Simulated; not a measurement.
# MgTe: electron bands

MgTe in the hexagonal space group P6₃mc, a = 4.520 Å and c = 7.330 Å. These bands were computed with PBE (a plane-wave cutoff of 420 eV and 6 × 6 × 4 k-points). Dots are the computed points. Zero is the top of the valence band.

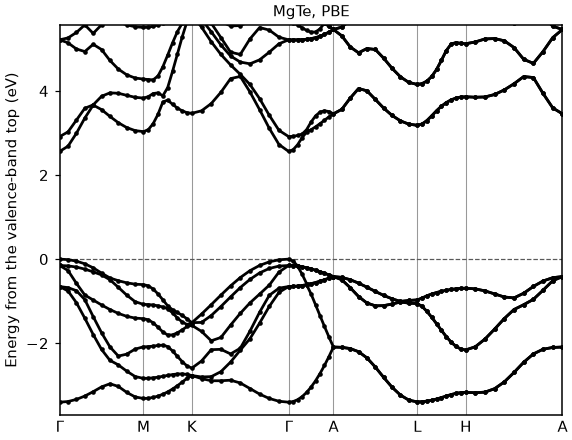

**Where on the path does the valence band peak?** At Γ.

**Where does the lowest empty state lie?** At Γ.

**Is the gap on this path direct, and how large is it?** Direct, 2.56 eV.

PBE as a rule gives too small a gap, so the measured one is probably larger. The run leaves out spin–orbit coupling, which for Te splits and shifts bands noticeably.

Measured cost: 31 s on 2 threads of Arm Neoverse V2, shared host (SCF, bands and DOS, PBE, MgTe, 4 atoms, k-mesh 6×6×4, cutoff 420 eV, dense mesh 12×12×6).
